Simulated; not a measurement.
**Single-point calculation, with input and output: TiO2**

TiO2 (P4₂/mnm, 12 atoms in the cell), computed with DFT PBE, scalar-relativistic, plane waves, PAW, no spin polarisation.

The structure derives from a Materials Project entry. It belongs to a series of runs on one base structure; here: band edges sought over the zone. Figures and captions count atoms from 1; the log counts them from 0 in places.

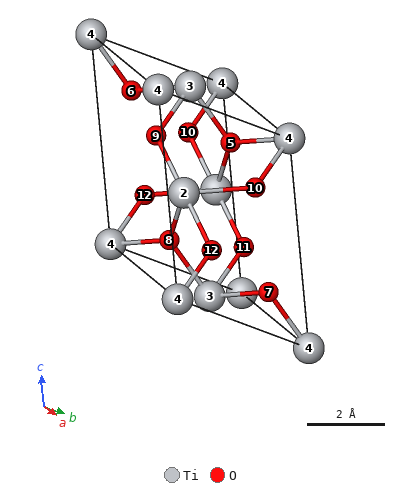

*The structure as given in the input (ball-and-stick view of the cell of the calculation, seen slightly off an axis; atoms are numbered from 1 in the order of the input).*

**Results in brief**

```json
{"quantity": "outcome", "value": "converged"}
{"quantity": "space group (tolerance 0.01 Å)", "value": "P4₂/mnm (136)"}
{"quantity": "electrons treated", "value": "96"}
{"quantity": "free energy", "value": "−14554.6104 eV"}
{"quantity": "Fermi energy", "value": "9.684 eV"}
{"quantity": "gap on the k-point mesh", "value": "1.86 eV"}
{"quantity": "gap on the band path", "value": "1.86 eV"}
{"quantity": "pressure", "value": "−0.03 GPa"}
{"quantity": "largest force (length of the vector)", "value": "0.006 eV/Å"}
{"quantity": "hardware", "value": "2 threads of Intel Xeon (Granite Rapids), 192 GiB of memory available, shared host"}
{"quantity": "wall time", "value": "9.5 s (CPU time 18 s)"}
{"quantity": "peak memory", "value": "0.54 GiB"}
```

**Input file**
```yaml
crystal:
  lattice:
    - [0.0, 4.64479425, -2.9630694318]
    - [0.0, -4.64479425, -2.9630694318]
    - [-4.64479425, 0.0, 2.9630694318]
  atoms:
    - { symbol: Ti, position: [0.25, 0.75, 0.5] }
    - { symbol: Ti, position: [0.75, 0.25, 0.5] }
    - { symbol: Ti, position: [0.5, 0.5, 0.0] }
    - { symbol: Ti, position: [0.0, 0.0, 0.0] }
    - { symbol: O, position: [0.5551966971, 0.75, 0.8051966971] }
    - { symbol: O, position: [0.0551966971, 0.25, 0.8051966971] }
    - { symbol: O, position: [0.9448033029, 0.75, 0.1948033029] }
    - { symbol: O, position: [0.4448033029, 0.25, 0.1948033029] }
    - { symbol: O, position: [0.5, 0.1948033029, 0.6948033029] }
    - { symbol: O, position: [0.0, 0.6948033029, 0.6948033029] }
    - { symbol: O, position: [0.5, 0.8051966971, 0.3051966971] }
    - { symbol: O, position: [0.0, 0.3051966971, 0.3051966971] }
basis:
  ecutwfc: 420
kpoints:
  mp_grid: { grid: [6, 6, 6] }
  band_path: { path: [VBM, CBM], npoints: 2 }
hamiltonian:
  xc: pbe
scf:
  occupations: { method: gaussian, width: 0.02 }
output:
  forces: true
  stress: true
  eigenvalues: true
checkpoint:
  read: start.run
  write: ck
  compress: false
  write_wavefunctions: false
  write_every: 100000
```

Command:
```bash
dft run input.yaml --threads 2 --pin off --max-ram 5120MiB --backend cpu --events-out ev --progress --plain --runs-dir out
```

**Log**
```
Engine: dft, x86_64-unknown-linux-gnu
Pseudopotentials: kind: paw
Pseudopotential: Ti, paw, valence charge 12, recommended cutoff 420 eV (normal), Ti.paw
Pseudopotential: O, paw, valence charge 6, recommended cutoff 420 eV (normal), O.paw
Functional definition: PBE
  parameter kappa = 0.804
  parameter beta = 0.06672455060314922
  exchange = pbe_x(kappa = kappa, mu = beta*pi^2/3)
  correlation = pbe_c(beta = beta)
Crystal: 12 atoms, lattice volume = 127.851 Å³
Basis set: ecut = 420 eV, 2497 PW (Γ), exchange–correlation on 80×80×80 points (8 copies of the dense FFT grid, shifted against one another)
Bands: 60, of which v1, the nominal top of the filled ones, is band 48 counted from 1 (47 counted from 0)
Symmetry: 32 space group operations
Space group: P42/mnm (ITA 136), of the structure as read, at distance tolerance 5.0e-5 Å
k-points: 30 of 216
Non-local potential: Ti, projectors of the file, l = 0: 3, l = 1: 2, l = 2: 3, l = 3: 1
Non-local potential: O, projectors of the file, l = 0: 2, l = 1: 2, l = 2: 1
PAW form: soft (Blöchl's): semilocal exchange-correlation on the pseudo side does not see the compensation charge
PAW one-centre angular grid: Ti, 590 points (default); XC on 64 Gauss nodes
PAW one-centre angular grid: O, 110 points (default); XC on 64 Gauss nodes
Initial density: read from a saved state, or passed on in memory by an earlier SCF of this step, an earlier step, the calling program or the single point that the run made first
Initial wavefunctions: pseudopotential atomic-orbital guess
Functional: x = pbe(κ = 0.804, μ = 0.2195149727645171), c = pbe(β = 0.06672455060314922)
iter 1 solved again at ethr=1.45e-8 eV; its pass at ethr=3.10e-3 eV (dr2=1.39e-5 eV) is discarded
SCF iter   1: F=—  HF=-14554.610428 eV  |F-HF|=—  |Δ(HF+E_count)|=         —  Δρ=8.99e-7  dr2=9.40e-10  ethr=1.45e-8  ⟨swp⟩=3.7  Hψ=12108  notcnv=0
preconditioner: auto → Resta (q_TF=auto, 2.601 Å⁻¹)  ε∞=9.0  [insulator: Δε(μ)=1.863 eV  Ē_g=9.304 eV  σ=0.020 eV  W_gap=1.00  n_scr=42 (ndim 8)  ℏωp=26.3 eV  f_vac=0.025  D(μ)=0.00/eV (n_scr^D=0)  ε∞_Penn≈9.0]
SCF iter   2: F=-14554.610428 eV  HF=-14554.610428 eV  |F-HF|=2.51e-10  |Δ(HF+E_count)|=   5.80e-9  Δρ=6.93e-7  dr2=3.79e-10  ethr=1.00e-12  ⟨swp⟩=6.2  Hψ=5960  notcnv=0
SCF 1 converged in 2 iterations: F = -14554.610428 eV  dr2 = 3.79e-10
  greatest PAW one-centre occupation: 0.999 electrons in one spin orbital (limit 2), on the Ti atom at site 3 (counted from 0), in its partial waves of l = 0
NSCF: frozen V_eff on 30 k-points
NSCF: frozen V_eff on 30 k-points
NSCF: frozen V_eff on 30 k-points
NSCF: frozen V_eff on 30 k-points
NSCF: frozen V_eff on 18 k-points
NSCF: frozen V_eff on 10 k-points
NSCF: frozen V_eff on 3 k-points
NSCF: frozen V_eff on 3 k-points
NSCF: frozen V_eff on 3 k-points
NSCF: frozen V_eff on 3 k-points
SCF converged after 2 iterations
Free energy (F): -14554.610428 eV
Harris-Foulkes:  -14554.610428 eV  (|F-HF|=2.51e-10)
Internal energy: -14554.610428 eV  (E = F + TS)
E sigma→0 (E₀):  -14554.610428 eV
Fermi energy:    9.683688 eV
--- Per-component energies (eV) ---
  E_band       = -814.265182
  E_kinetic    = 2488.025533
  E_local      = -6263.485474  (includes V_loc(G=0)·N_el)
  E_nonlocal   = 392.523949
  E_hartree    = 2382.465197
  E_xc         = -984.186216
  E_vxc        = -1246.325222  (∫ρ·V_xc dr)
  E_paw        = -5442.901897  (= ΣΔE_a)
  E_vpaw       = -949.954718  (= ΣTr[D̂ρ^β])
  E_aug_tail   = 0.020488  (compensation charges beyond the density's cutoff)
  E_ewald      = -7127.072007
  E_smearing   = -0.000000  (= −TS)
  E_closure    = 0.000000  (closes the sum)
  Σ components = -14554.610428   (vs F -14554.610428, Δ=0.00e0)
--- Forces (eV/Å), atoms counted from 1 ---
  atom   1  Ti     0.00000000     0.00000000     0.00000000
  atom   2  Ti     0.00000000     0.00000000     0.00000000
  atom   3  Ti    -0.00000000    -0.00000000     0.00000000
  atom   4  Ti    -0.00000000    -0.00000000     0.00000000
  atom   5  O      0.00454968    -0.00454968    -0.00000000
  atom   6  O      0.00454968    -0.00454968    -0.00000000
  atom   7  O     -0.00454968     0.00454968     0.00000000
  atom   8  O     -0.00454968     0.00454968     0.00000000
  atom   9  O     -0.00454968    -0.00454968     0.00000000
  atom  10  O     -0.00454968    -0.00454968    -0.00000000
  atom  11  O      0.00454968     0.00454968     0.00000000
  atom  12  O      0.00454968     0.00454968     0.00000000
  max |Σ_I F_I| component: 4.34e-18 eV/Å
--- Stress (GPa, compression-positive) ---
       -0.064693       0.000000       0.000000
        0.000000      -0.064693      -0.000000
        0.000000       0.000000       0.051255
  P = ⅓ Tr σ = -0.0260 GPa (-0.260 kbar)
--- Band table (eV; the first three rows and the last of 30) ---
  k-point 0: bands = ["-48.1436", "-48.1288", "-48.0968", "-48.0968", "-24.6675", "-24.6675", "-24.4411", "-24.4411", "-24.3064", "-24.3064", "-24.2929", "-24.2929", "-24.2900", "-24.2900", "-24.2482", "-24.2179", "-9.3187", "-8.1901", "-8.0775", "-8.0775", "-7.7901", "-7.7901", "-7.5025", "-7.5025", "3.1173", "3.5528", "4.0237", "4.1987", "4.1987", "4.2994", "4.2994", "5.0507", "5.0507", "5.3228", "5.3228", "6.0483", "6.0483", "6.2507", "6.2507", "6.8771", "7.5488", "7.5488", "8.0870", "8.0870", "8.0952", "8.3277", "8.3277", "8.7524", "10.6150", "10.9004", "11.1707", "11.2449", "11.2449", "11.3093", "11.3093", "11.9252", "11.9252", "11.9629", "11.9629", "12.9911"]
  k-point 1: bands = ["-48.1426", "-48.1298", "-48.0968", "-48.0968", "-24.6700", "-24.6700", "-24.4332", "-24.4326", "-24.3039", "-24.3039", "-24.2994", "-24.2987", "-24.2924", "-24.2924", "-24.2462", "-24.2200", "-9.2267", "-8.2014", "-8.1436", "-8.1436", "-7.7232", "-7.7232", "-7.5870", "-7.5351", "3.2876", "3.6549", "4.0112", "4.0112", "4.1950", "4.5678", "4.5678", "5.0609", "5.0677", "5.3399", "5.3399", "6.0938", "6.0962", "6.0962", "6.2100", "6.8937", "7.4401", "7.4401", "7.8445", "7.9304", "7.9908", "7.9908", "8.1155", "8.6622", "10.7609", "11.0714", "11.0714", "11.0879", "11.3455", "11.3605", "11.3845", "11.9563", "11.9563", "12.1697", "12.1697", "13.0926"]
  k-point 2: bands = ["-48.1399", "-48.1325", "-48.0968", "-48.0968", "-24.6748", "-24.6748", "-24.4127", "-24.4110", "-24.3227", "-24.3209", "-24.2991", "-24.2991", "-24.2913", "-24.2913", "-24.2406", "-24.2255", "-8.9718", "-8.3153", "-8.2348", "-8.2348", "-7.7167", "-7.6303", "-7.6303", "-7.6177", "3.6602", "3.8768", "3.8886", "3.8886", "4.7480", "4.8093", "4.8093", "5.0851", "5.0978", "5.4580", "5.4580", "5.7931", "6.0090", "6.2350", "6.2350", "6.8153", "6.9837", "7.1059", "7.1059", "7.5672", "7.8343", "7.8343", "7.9040", "8.3740", "10.7750", "10.7750", "11.0433", "11.2925", "11.5698", "11.6355", "11.7832", "11.9465", "11.9465", "12.4693", "12.4693", "12.7464"]
  k-point 29: bands = ["-48.1361", "-48.1361", "-48.0969", "-48.0969", "-24.6682", "-24.6682", "-24.4518", "-24.4518", "-24.3046", "-24.3046", "-24.2916", "-24.2916", "-24.2832", "-24.2832", "-24.2330", "-24.2330", "-8.6798", "-8.6798", "-7.9933", "-7.9933", "-7.8955", "-7.8955", "-7.6221", "-7.6221", "3.3524", "3.3524", "4.3982", "4.3982", "4.9872", "4.9872", "5.1683", "5.1683", "5.2162", "5.2162", "5.9863", "5.9863", "6.0210", "6.0210", "6.5347", "6.5347", "6.6440", "6.6440", "7.3563", "7.3563", "7.5187", "7.5187", "7.7229", "7.7229", "10.6479", "10.6479", "11.2638", "11.2638", "11.6545", "11.6545", "11.9219", "11.9219", "12.3541", "12.3541", "12.5290", "12.5290"]
```

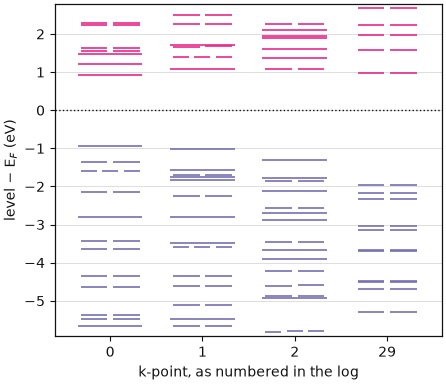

*Kohn–Sham levels near the Fermi level (dotted) at the few k-points that the log prints; levels within 0.02 eV of each other stand side by side.*

Among these points the highest filled and lowest empty levels are 1.86 eV apart, which is the gap on the mesh.
